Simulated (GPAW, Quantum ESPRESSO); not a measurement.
# The K edge of Mg beside the emission into the same level

Mg (space group Im3̄m, No. 229), with a = 2.953 Å. Nearest to the absorbing atom are 14 Mg at 2.56 to 2.95 Å. The Mg K edge was computed with LDA in GPAW, from dipole transitions into the empty bands. The core level stays filled, so the final states are those of the ground state. The lines are broadened by a Gaussian of 0.9 eV full width that widens to 3.5 eV at 25 eV.

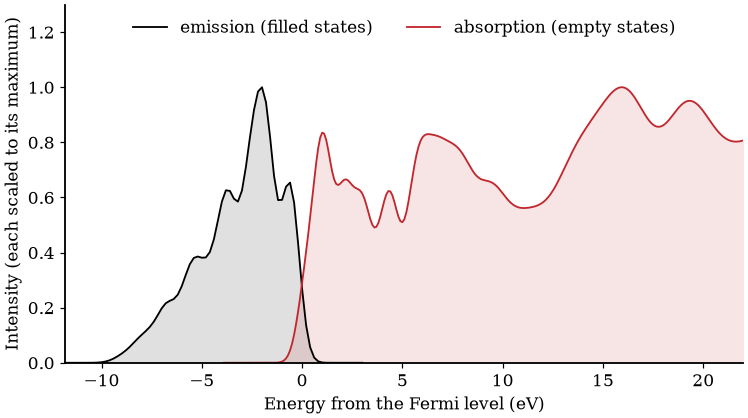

The emission is strongest 2.1 eV below the Fermi level, the absorption 15.9 eV above it. There is no gap on the mesh used, so the filled and empty parts meet. Both parts show p states of the Mg atom: emission the filled ones, absorption the empty ones. Small even ripples can come from the mesh. The missing core hole would change the absorption, in the first few eV most of all. Mg normally takes another structure (P6₃/mmc).

The underlying crystal structure is not the ambient form of Mg, or its cell was measured under non-ambient conditions.

Measured cost of the runs behind these results (LDA, Mg, 1 atom), all on 4 MPI ranks of Arm Neoverse V1, shared host:

| program | run | k-mesh | cutoff | spectrum's k-mesh | empty bands | wall time |
| --- | --- | --- | --- | --- | --- | --- |
| Quantum ESPRESSO's pw.x | SCF | 13×13×13 | 40 Ry | – | – | 1.3 s |
| GPAW | core-level spectrum | 16×16×16 | 500 eV | 12×12×12 | 11 | – |

[This study's Quantum ESPRESSO runs used version 7.5.]
